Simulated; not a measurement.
# Sb (R-3m, 2 atoms in the cell): zone-centre modes under pressure

Aim: how do the optical modes of Sb (R-3m, 2 atoms in the cell) move with volume?

Main program and level: unnamed code; DFT PBEsol, scalar-relativistic, plane waves, PAW; PAW set soft_1.

**Measured values to reproduce.**

“Effect of pressure on the Raman modes of antimony” (2006, arxiv:cond-mat/0608676) quotes from earlier work for Sb, A7 (Sb-I) (quoted from earlier work, 4 K): lattice constant a (a, hexagonal cell) 4.3007 Å.

“Two-dimensional antimonene single crystals grown by van der Waals epitaxy” (2016, pmc:5116078) reports for Sb, rhombohedral beta-phase (grey arsenic type), by Raman spectroscopy, 532 nm excitation, Lorentz fit (bulk-thickness antimony): Raman mode (Eg, in-plane) 110.7 cm⁻¹; Raman mode (A1g, out-of-plane) 149.2 cm⁻¹.

## Step 1: Set-up

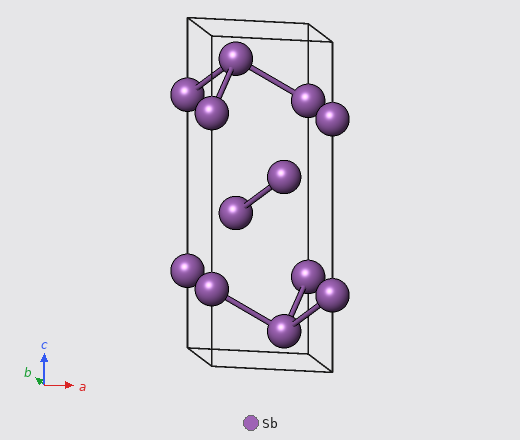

The cell as given, slightly off an axis (antimony purple). This picture shows the conventional cell, with its axes. Bonds to atoms that aren't drawn are left out. Some periodic images of atoms are drawn too.

## Step 2: Bringing the structure to rest

The cell and atoms are relaxed, since residual forces and stress would shift the frequencies.

The input, input.yaml:

```yaml
crystal:
  lattice:
    - [2.1542, 1.2437279499, 3.758]
    - [-2.1542, 1.2437279499, 3.758]
    - [0.0, -2.4874558998, 3.758]
  atoms:
    - { symbol: Sb, position: [0.23349, 0.23349, 0.23349] }
    - { symbol: Sb, position: [0.76651, 0.76651, 0.76651] }
kpoints:
  mp_grid: { grid: [12, 12, 12] }
hamiltonian:
  xc: pbesol
  pseudopotentials: { kind: paw, paw: { folder: soft_1 }, xc_functional: pbe }
scf:
  occupations: { method: gaussian, width: 0.1 }
output:
  forces: true
  stress: true
  eigenvalues: true
  write_density: true
  write_potential: true
  elf: true
  volumetric_format: npy
relax:
  adjacent_minimum: "off"
  f_tol: 0.005
  max_steps: 80
  cell: { stress_tol: 0.05 }
```

Started as:

```
$ dft run input.yaml --threads 4 --pin off --max-ram 10240MiB --backend cpu --events-out ev --progress --plain --runs-dir out
```

Numbers of over 12 decimals in the logs are rounded to 6 here.

The log of the run:

```text
Engine: dft, x86_64-unknown-linux-gnu
Pseudopotentials: kind: paw
Pseudopotential: Sb, paw, valence charge 15, recommended cutoff 420 eV (normal), soft_1/Sb.paw
Functional definition: PBEsol
  exchange = pbesol_x
  correlation = pbesol_c
Crystal: 2 atoms, lattice volume = 60.411 Å³
Basis set: ecut = 420 eV, 1195 PW (Γ), exchange–correlation on 64×64×64 points (8 copies of the dense FFT grid, shifted against one another)
Bands: 19, of which v1, the nominal top of the filled ones, is band 15 counted from 1 (14 counted from 0)
Symmetry: 12 space group operations
Space group: R-3m (ITA 166), of the structure as read, at distance tolerance 3.9e-5 Å
k-points: 189 of 1728
Non-local potential: Sb, projectors of the file, l = 0: 2, l = 1: 2, l = 2: 2, l = 3: 1
PAW form: soft (Blöchl's): semilocal exchange-correlation on the pseudo side does not see the compensation charge
PAW frozen core: Sb, regenerated for the run's functional, and the local potential with it (the file was generated under x = pbe(κ = 0.804, μ = 0.219515), c = pbe(β = 0.066725))
PAW one-centre angular grid: Sb, 590 points (default); XC on 64 Gauss nodes
Initial density: superposition of atomic densities (chi_scale 0.1, normalization cell)
Initial wavefunctions: pseudopotential atomic-orbital guess
Functional: x = pbesol(κ = 0.804, μ = 0.123457), c = pbesol(β = 0.046)
SCF iter   1: F=—  HF=-12816.335715 eV  |F-HF|=—  |Δ(HF+E_count)|=         —  Δρ=1.51e-2  dr2=1.03e-1  ethr=3.10e-3  ⟨swp⟩=6.1  Hψ=19271  notcnv=0
preconditioner: auto → none  [insulator: Δε(μ)=0.148 eV  Ē_g=8.673 eV  σ=0.100 eV  W_gap=0.65  n_scr=14 (ndim 8)  ℏωp=15.1 eV  f_vac=0.000  D(μ)=0.11/eV (n_scr^D=0)  ε∞_Penn≈4.0]
SCF iter   2: F=—  HF=-12816.323953 eV  |F-HF|=—  |Δ(HF+E_count)|=   1.18e-2  Δρ=7.23e-3  dr2=2.29e-2  ethr=3.45e-4  ⟨swp⟩=1.1  Hψ=5135  notcnv=0
SCF iter   3: F=—  HF=-12816.322806 eV  |F-HF|=—  |Δ(HF+E_count)|=   1.15e-3  Δρ=6.18e-4  dr2=2.87e-4  ethr=7.63e-5  ⟨swp⟩=2.0  Hψ=5905  notcnv=0
SCF iter   4: F=—  HF=-12816.322729 eV  |F-HF|=—  |Δ(HF+E_count)|=   7.65e-5  Δρ=2.94e-4  dr2=5.48e-5  ethr=9.57e-7  ⟨swp⟩=2.0  Hψ=6429  notcnv=0
SCF iter   5: F=—  HF=-12816.322716 eV  |F-HF|=—  |Δ(HF+E_count)|=   1.30e-5  Δρ=9.37e-5  dr2=6.50e-6  ethr=1.83e-7  ⟨swp⟩=2.3  Hψ=6481  notcnv=0
SCF iter   6: F=—  HF=-12816.322715 eV  |F-HF|=—  |Δ(HF+E_count)|=   1.72e-6  Δρ=1.73e-5  dr2=2.06e-7  ethr=2.17e-8  ⟨swp⟩=3.0  Hψ=6426  notcnv=0
SCF iter   7: F=-12816.322715 eV  HF=-12816.322715 eV  |F-HF|=2.82e-9  |Δ(HF+E_count)|=   5.71e-8  Δρ=2.30e-6  dr2=2.94e-9  ethr=3.33e-10  ⟨swp⟩=10.2  Hψ=28054  notcnv=0
SCF 1 converged in 7 iterations: F = -12816.322715 eV  dr2 = 2.94e-9
  greatest PAW one-centre occupation: 0.996 electrons in one spin orbital (limit 2), on the Sb atom at site 1 (counted from 0), in its partial waves of l = 2
relax step   1: F+E_penalty+E_count = -12816.32271466 eV  Δ(F+E_penalty+E_count) = +0.000e0 eV  max|allowed force component| = 1.395e-1 eV/Å  Δτ_max = 0.0000 Å  P = +0.047 GPa  Ω = 60.411 Å³  (7 SCF iters, dr2 threshold 1.00e-7 eV, accepted)
Crystal: 2 atoms, lattice volume = 60.150 Å³
Basis set: ecut = 420 eV, 1171 PW (Γ), exchange–correlation on 64×64×64 points (8 copies of the dense FFT grid, shifted against one another)
Initial density: handed on by an earlier stage of this run
Initial wavefunctions: those handed on with the density
iter 1 solved again at ethr=2.30e-6 eV; its pass at ethr=3.10e-3 eV (dr2=6.90e-4 eV) is discarded
SCF iter   1: F=—  HF=-12816.326015 eV  |F-HF|=—  |Δ(HF+E_count)|=         —  Δρ=1.14e-3  dr2=6.91e-4  ethr=2.30e-6  ⟨swp⟩=3.2  Hψ=24110  notcnv=0
preconditioner: auto → none  [insulator: Δε(μ)=0.132 eV  Ē_g=8.643 eV  σ=0.100 eV  W_gap=0.64  n_scr=14 (ndim 8)  ℏωp=15.1 eV  f_vac=0.001  D(μ)=0.16/eV (n_scr^D=0)  ε∞_Penn≈4.1]
SCF iter   2: F=—  HF=-12816.325853 eV  |F-HF|=—  |Δ(HF+E_count)|=   1.62e-4  Δρ=5.28e-4  dr2=8.79e-5  ethr=2.30e-6  ⟨swp⟩=2.7  Hψ=6252  notcnv=0
SCF iter   3: F=—  HF=-12816.325846 eV  |F-HF|=—  |Δ(HF+E_count)|=   6.96e-6  Δρ=1.63e-4  dr2=9.45e-6  ethr=2.93e-7  ⟨swp⟩=2.2  Hψ=4215  notcnv=0
iter 4 did not close the SCF: its close was put off for the readings that it lacked (scf_convergence_deferred on its scf_iter line)
SCF iter   4: F=-12816.325846 eV  HF=-12816.325846 eV  |F-HF|=6.83e-9  |Δ(HF+E_count)|=   3.62e-7  Δρ=2.64e-5  dr2=1.75e-7  ethr=3.15e-8  ⟨swp⟩=3.0  Hψ=6471  notcnv=0
iter 5 did not close the SCF: its close was put off for the readings that it lacked (scf_convergence_deferred on its scf_iter line)
SCF iter   5: F=-12816.325846 eV  HF=-12816.325846 eV  |F-HF|=9.24e-10  |Δ(HF+E_count)|=   2.44e-8  Δρ=4.39e-6  dr2=6.59e-9  ethr=5.84e-10  ⟨swp⟩=2.1  Hψ=6442  notcnv=0
SCF iter   6: F=-12816.325846 eV  HF=-12816.325846 eV  |F-HF|=1.82e-12  |Δ(HF+E_count)|=  2.18e-11  Δρ=2.90e-7  dr2=3.05e-11  ethr=2.20e-11  ⟨swp⟩=6.0  Hψ=20977  notcnv=0
SCF 2 converged in 6 iterations: F = -12816.325846 eV  dr2 = 3.05e-11
relax step   2: F+E_penalty+E_count = -12816.32584567 eV  Δ(F+E_penalty+E_count) = -3.131e-3 eV  max|allowed force component| = 6.028e-2 eV/Å  Δτ_max = 0.0247 Å  P = -0.387 GPa  Ω = 60.150 Å³  energy of the carried Pulay correction = +2.767e-5 eV  (6 SCF iters, dr2 threshold 2.00e-7 eV, accepted)
Crystal: 2 atoms, lattice volume = 59.758 Å³
Basis set: ecut = 420 eV, 1183 PW (Γ), exchange–correlation on 64×64×64 points (8 copies of the dense FFT grid, shifted against one another)
iter 1 solved again at ethr=1.49e-7 eV; its pass at ethr=3.10e-3 eV (dr2=4.48e-5 eV) is discarded
SCF iter   1: F=—  HF=-12816.327355 eV  |F-HF|=—  |Δ(HF+E_count)|=         —  Δρ=2.52e-4  dr2=3.85e-5  ethr=1.49e-7  ⟨swp⟩=3.0  Hψ=24600  notcnv=0
preconditioner: auto → none  [insulator: Δε(μ)=0.128 eV  Ē_g=8.679 eV  σ=0.100 eV  W_gap=0.55  n_scr=14 (ndim 8)  ℏωp=15.2 eV  f_vac=0.000  D(μ)=0.12/eV (n_scr^D=0)  ε∞_Penn≈4.1]
SCF iter   2: F=—  HF=-12816.327351 eV  |F-HF|=—  |Δ(HF+E_count)|=   3.54e-6  Δρ=1.26e-4  dr2=6.92e-6  ethr=1.28e-7  ⟨swp⟩=1.5  Hψ=3737  notcnv=0
SCF iter   3: F=—  HF=-12816.327352 eV  |F-HF|=—  |Δ(HF+E_count)|=   7.89e-7  Δρ=2.81e-5  dr2=4.86e-7  ethr=2.31e-8  ⟨swp⟩=2.0  Hψ=6342  notcnv=0
iter 4 did not close the SCF: its close was put off for the readings that it lacked (scf_convergence_deferred on its scf_iter line)
SCF iter   4: F=-12816.327352 eV  HF=-12816.327352 eV  |F-HF|=2.76e-9  |Δ(HF+E_count)|=   7.75e-8  Δρ=7.52e-6  dr2=1.77e-8  ethr=1.62e-9  ⟨swp⟩=3.0  Hψ=6513  notcnv=0
iter 5 did not close the SCF: its close was put off for the readings that it lacked (scf_convergence_deferred on its scf_iter line)
SCF iter   5: F=-12816.327352 eV  HF=-12816.327352 eV  |F-HF|=7.71e-10  |Δ(HF+E_count)|=   5.08e-9  Δρ=1.16e-6  dr2=9.70e-10  ethr=5.88e-11  ⟨swp⟩=2.4  Hψ=5219  notcnv=0
SCF iter   6: F=-12816.327352 eV  HF=-12816.327352 eV  |F-HF|=3.27e-11  |Δ(HF+E_count)|=  3.42e-10  Δρ=2.62e-7  dr2=5.18e-11  ethr=3.23e-12  ⟨swp⟩=5.0  Hψ=20361  notcnv=0
SCF 3 converged in 6 iterations: F = -12816.327352 eV  dr2 = 5.18e-11
relax step   3: F+E_penalty+E_count = -12816.32735210 eV  Δ(F+E_penalty+E_count) = -1.506e-3 eV  max|allowed force component| = 1.226e-2 eV/Å  Δτ_max = 0.0002 Å  P = -0.065 GPa  Ω = 59.758 Å³  energy of the carried Pulay correction = +6.929e-5 eV  (6 SCF iters, dr2 threshold 2.00e-7 eV, accepted)
[...]
relax step   4: F+E_penalty+E_count = -12816.32747701 eV  Δ(F+E_penalty+E_count) = -1.249e-4 eV  max|allowed force component| = 8.023e-4 eV/Å  Δτ_max = 0.0003 Å  P = +0.002 GPa  Ω = 59.652 Å³  energy of the carried Pulay correction = +8.053e-5 eV  (4 SCF iters, dr2 threshold 8.41e-8 eV, accepted)
Basis set: ecut = 420 eV, 1183 PW (Γ), exchange–correlation on 60×60×60 points (8 copies of the dense FFT grid, shifted against one another)
Initial wavefunctions: pseudopotential atomic-orbital guess (no wavefunctions were taken with the density)
iter 1 solved again at ethr=4.44e-7 eV; its pass at ethr=3.10e-3 eV (dr2=1.33e-4 eV) is discarded
SCF iter   1: F=—  HF=-12816.327400 eV  |F-HF|=—  |Δ(HF+E_count)|=         —  Δρ=1.74e-5  dr2=5.87e-8  ethr=4.44e-7  ⟨swp⟩=3.3  Hψ=29035  notcnv=0
eigensolver tolerance schedule: the retry pair's looser diagonalisation over-reported the residual by 2264.41 of it (diagonalisation noise at 0.48 of the residual, at the tolerance the schedule requests for it); recorded, not acted on — ethr = c·dr2/N_el stays at c = 1.0e-1
preconditioner: auto → Kerker (q_TF=auto, 2.433 Å⁻¹)  [metal: Δε(μ)=0.121 eV  Ē_g=8.687 eV  σ=0.100 eV  W_gap=0.50  n_scr=14 (ndim 8)  ℏωp=15.2 eV  f_vac=0.000  D(μ)=0.12/eV (n_scr^D=0)]
SCF iter   2: F=—  HF=-12816.327400 eV  |F-HF|=—  |Δ(HF+E_count)|=   8.87e-8  Δρ=8.49e-6  dr2=9.81e-9  ethr=1.96e-10  ⟨swp⟩=2.9  Hψ=7765  notcnv=0
SCF iter   3: F=—  HF=-12816.327400 eV  |F-HF|=—  |Δ(HF+E_count)|=   1.94e-8  Δρ=2.03e-6  dr2=1.28e-9  ethr=3.27e-11  ⟨swp⟩=2.0  Hψ=6423  notcnv=0
SCF iter   4: F=—  HF=-12816.327400 eV  |F-HF|=—  |Δ(HF+E_count)|=  5.95e-10  Δρ=9.00e-7  dr2=3.88e-10  ethr=4.28e-12  ⟨swp⟩=2.0  Hψ=6431  notcnv=0
SCF iter   5: F=—  HF=-12816.327400 eV  |F-HF|=—  |Δ(HF+E_count)|=  1.62e-10  Δρ=2.38e-7  dr2=4.31e-11  ethr=1.29e-12  ⟨swp⟩=3.0  Hψ=6443  notcnv=0
SCF iter   6: F=-12816.327400 eV  HF=-12816.327400 eV  |F-HF|=0.00e0  |Δ(HF+E_count)|=  3.64e-12  Δρ=5.30e-8  dr2=2.92e-12  ethr=1.00e-12  ⟨swp⟩=6.1  Hψ=16802  notcnv=0
SCF 5 converged in 6 iterations: F = -12816.327400 eV  dr2 = 2.92e-12
relax step   5: F+E_penalty+E_count = -12816.32740029 eV  Δ(F+E_penalty+E_count) = +7.672e-5 eV  max|allowed force component| = 8.559e-4 eV/Å  Δτ_max = 0.0000 Å  P = +0.001 GPa  Ω = 59.652 Å³  stress off target by 8.02e-3 GPa  SCF on the basis re-selected at this cell (its energy is not comparable with the rows above)  (6 SCF iters)
basis re-selected at this cell: Δ(F+E_penalty+E_count) = +7.672e-5 eV, ΔP = -0.001 GPa vs the last step (what re-selecting the basis moved, of the pressure what is left beyond the Pulay correction that the steps carried, after the strain that the cell walked since its last selection, with what the two solves' SCF thresholds leave and, on support functions, any second-order correction that the steps lacked; it is no measure of the basis error at this ecutwfc). The dense FFT grid was sized anew with the basis: this SCF ran on 30×30×30 points, the steps before it on 32×32×32, so part of this shift can come from that change (see relax.cell in the input reference). [rest of the remark cut]
SCF converged after 6 iterations
Free energy (F): -12816.327400 eV
Harris-Foulkes:  -12816.327400 eV  (|F-HF|=0.00e0)
Internal energy: -12816.326801 eV  (E = F + TS)
E sigma→0 (E₀):  -12816.327101 eV
Entropy (-TS):   -0.000599 eV (-0.300 meV/atom)
Fermi energy:    10.262900 eV
--- Per-component energies (eV) ---
  E_band       = -329.648467
  E_kinetic    = 326.156758
  E_local      = -3141.007706  (includes V_loc(G=0)·N_el)
  E_nonlocal   = 782.525684
  E_hartree    = 1299.199043
  E_xc         = -196.716144
  E_vxc        = -181.948719  (∫ρ·V_xc dr)
  E_paw        = -8934.982780  (= ΣΔE_a)
  E_vpaw       = -713.772802  (= ΣTr[D̂ρ^β])
  E_aug_tail   = 0.000269  (compensation charges beyond the density's cutoff)
  E_ewald      = -2952.165636
  E_core_change = 0.663710  (= ΣΔE_core)
  E_smearing   = -0.000599  (= −TS)
  E_closure    = 0.000000  (closes the sum)
  Σ components = -12816.327400   (vs F -12816.327400, Δ=0.00e0)
--- Forces (eV/Å), atoms counted from 1 ---
  atom   1  Sb     0.00000000    -0.00000000     0.00085590
  atom   2  Sb    -0.00000000     0.00000000    -0.00085590
  max |Σ_I F_I| component: 7.52e-18 eV/Å
--- Stress (GPa, compression-positive) ---
       -0.002779      -0.000000      -0.000000
       -0.000000      -0.002779      -0.000000
       -0.000000      -0.000000       0.008020
  P = ⅓ Tr σ = 0.0008 GPa (0.008 kbar)
--- Band table (eV; the first three rows and the last of 189) ---
  k-point 0: bands = [... 11 lower, 5.5642, 8.3470, 8.4988, 8.4988, 12.6252, 13.1208, 13.1208, 15.3090]
  k-point 1: bands = [... 11 lower, 5.1918, 8.3704, 8.4892, 8.6735, 12.5380, 12.8939, 12.8981, 14.9950]
  k-point 2: bands = [... 11 lower, 4.3343, 8.3898, 8.4706, 9.0239, 12.1751, 12.3456, 12.3569, 14.8396]
  k-point 188: bands = [... 11 lower, 1.1623, 9.0514, 9.0514, 9.8289, 10.2770, 10.2770, 11.2359, 17.5685]
--- Relaxed structure (4 steps of the walk, 4 accepted, 1 SCFs on fresh bases) ---
  F+E_penalty+E_count = -12816.32740029 eV   max|allowed force component| = 8.559e-4 eV/Å   (the final SCF, on the basis selected at the relaxed cell)
  cell:  # Å, volume = 59.6524 Å³
    - [2.161151, 1.247741, 3.686948]
    - [-2.161151, 1.247741, 3.686948]
    - [0, -2.495482, 3.686948]
  atoms:
    - { symbol: Sb, position: [0.235690, 0.235690, 0.235690] }
    - { symbol: Sb, position: [0.764310, 0.764310, 0.764310] }
```

The job ended after 11 s (4 threads of Intel Xeon at 2.60GHz (Ice Lake), shared host; peak memory 0.57 GiB; 43 s of CPU time).

The steps of the relaxation:

```csv
step,energy less that of the first step (eV),largest force component (eV/Å),pressure (GPa),volume (Å³)
1,0.0000,0.1395,0.05,60.41
2,-0.0031,0.0603,-0.39,60.15
3,-0.0046,0.0123,-0.07,59.76
4,-0.0048,0.0008,0.00,59.65
5*,-0.0047,0.0009,0.00,59.65
```

Relaxation steps marked * repeat the geometry before them on a plane-wave basis chosen anew for their cell, so energy and pressure can jump there.

Forces are held to the 12 operations that the run works with; a distortion that breaks them can't arise in this run.

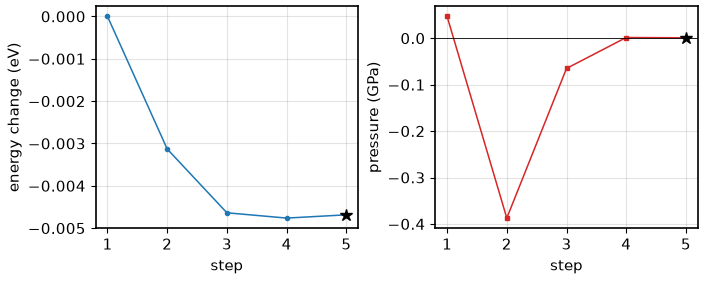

Energy and pressure along the relaxation. Stars mark steps on a basis chosen anew.

```csv
"conventional cell, symmetrised",before,after,change
a (Å),4.308,4.322,+0.3 %
b (Å),4.308,4.322,+0.3 %
c (Å),11.274,11.061,-1.9 %
volume (Å³/atom),30.21,29.83,-1.3 %
```

The atoms that moved most (Å, as changes of fractional coordinates times the final cell):

```csv
atom,dx,dy,dz,length
Sb1,0.000,0.000,0.024,0.024
Sb2,0.000,0.000,-0.024,0.024
```

Final coordinates:

```xyz
2
Lattice="2.1612 1.2477 3.6869 -2.1612 1.2477 3.6869 0.0000 -2.4955 3.6869" Properties=species:S:1:pos:R:3 pbc="T T T"
Sb    0.0000    0.0000    2.6069
Sb    0.0000    0.0000    8.4539
```

Numbers from this step:

* pressure: 8.21e-4 GPa
* volume per atom: 29.83 Å³
* gap on the k-mesh: 0 eV

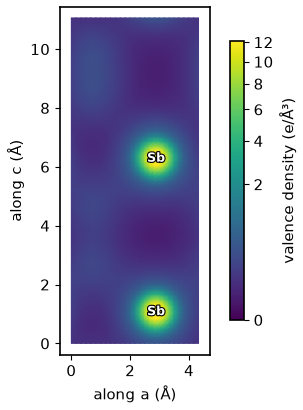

Valence density in the ac plane of the conventional cell at fractional y = 0.333, with atoms of Sb within 0.2 Å of it. It is the smooth field of the valence electrons, not physical close to the nuclei. The colour scale is stretched toward low values.

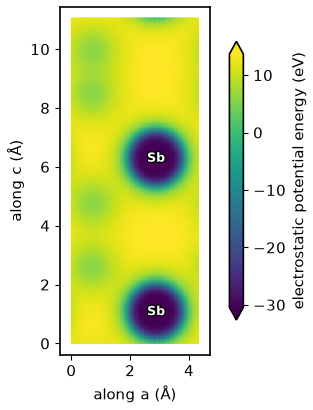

Electrostatic potential energy in the ac plane of the conventional cell at fractional y = 0.333, with atoms of Sb within 0.2 Å of it. With pseudopotentials it is smooth inside the atoms' cores, unlike the true potential.

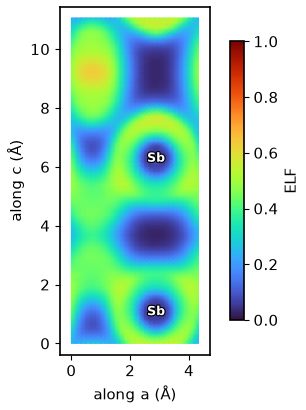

ELF in the ac plane of the conventional cell at fractional y = 0.333, with atoms of Sb within 0.2 Å of it. It is the smooth field of the valence electrons, not physical close to the nuclei.

In this step the volume went from 30.21 to 29.83 Å³/atom.

## Step 3: Tight relaxation

Phonons need small forces and stress, so the relaxation is finished with tight tolerances on 12×12×12 k points.

input.yaml, the sections that differ from step 2:

```yaml
crystal:
  lattice:
    - [2.1611505782, 1.2477408681, 3.6869481492]
    - [-2.1611505782, 1.2477408681, 3.6869481492]
    - [0.0, -2.4954817362, 3.6869481492]
  atoms:
    - { symbol: Sb, position: [0.2356897749, 0.2356897749, 0.2356897749] }
    - { symbol: Sb, position: [0.7643102251, 0.7643102251, 0.7643102251] }
scf:
  occupations: { method: methfessel_paxton, width: 0.2 }
relax:
  adjacent_minimum: "off"
  f_tol: 0.001
  max_steps: 60
  cell: { stress_tol: 0.01 }
# kpoints, hamiltonian, output: as in step 2
```

The log of the run:

```text
[...]
Crystal: 2 atoms, lattice volume = 59.652 Å³
Basis set: ecut = 420 eV, 1183 PW (Γ), exchange–correlation on 60×60×60 points (8 copies of the dense FFT grid, shifted against one another)
Bands: 19, of which v1, the nominal top of the filled ones, is band 15 counted from 1 (14 counted from 0)
Symmetry: 12 space group operations
[...]
k-points: 189 of 1728
[...]
k-point 188: bands = [... 11 lower, 1.1623, 9.0414, 9.0414, 9.8172, 10.2726, 10.2726, 11.2311, 17.5563]
--- Relaxed structure (3 steps of the walk, 3 accepted, 1 SCFs on fresh bases) ---
[...]
cell:  # Å, volume = 59.6803 Å³
    - [2.161516, 1.247952, 3.687427]
    - [-2.161516, 1.247952, 3.687427]
    - [0, -2.495903, 3.687427]
  atoms:
    - { symbol: Sb, position: [0.235620, 0.235620, 0.235620] }
    - { symbol: Sb, position: [0.764380, 0.764380, 0.764380] }
[key lines of the parts left out:]
SCF converged after 8 iterations
Free energy (F): -12816.326307 eV
Fermi energy:    10.278186 eV
P = ⅓ Tr σ = -0.0010 GPa (-0.010 kbar)
```

The job ended after 8.8 s (4 threads; peak memory 0.57 GiB).

Little changed from the start: no atom moved by 0.005 Å and no cell edge by 0.1 %.

Numbers from this step:

```
pressure        : -9.88e-4 GPa
volume per atom : 29.84 Å³
```

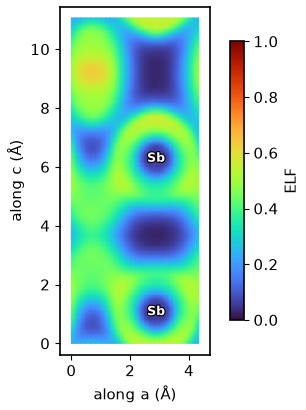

ELF in the ac plane of the conventional cell at fractional y = 0.333, with atoms of Sb within 0.2 Å of it. It is the smooth field of the valence electrons, not physical close to the nuclei.

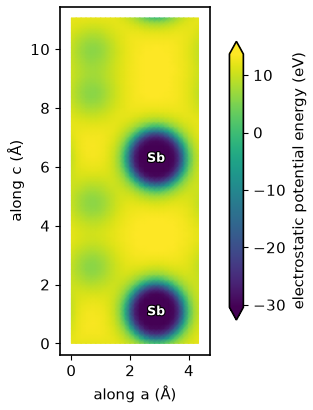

Electrostatic potential energy in the ac plane of the conventional cell at fractional y = 0.333, with atoms of Sb within 0.2 Å of it. With pseudopotentials it is smooth inside the atoms' cores, unlike the true potential.

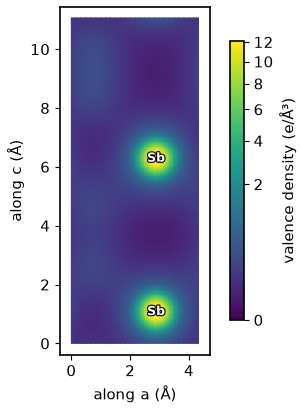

Valence density in the ac plane of the conventional cell at fractional y = 0.333, with atoms of Sb within 0.2 Å of it. It is the smooth field of the valence electrons, not physical close to the nuclei. The colour scale is stretched toward low values.

The largest force component left is 0.34 meV/Å and the pressure is -0.001 GPa, within the tolerances set. The cell now holds 29.84 Å³/atom.

(Continued in part 2 of 2.)

[Logs are printed without paths, hosts, clocks, repeated set-up lines and the standing remarks that a program may print on its own settings, such as how far it seeks lower states.]

[Hosts, paths, dates, database ids (printed as entryN), source tags and the programs' standing remarks are cut or masked in the printed files.]
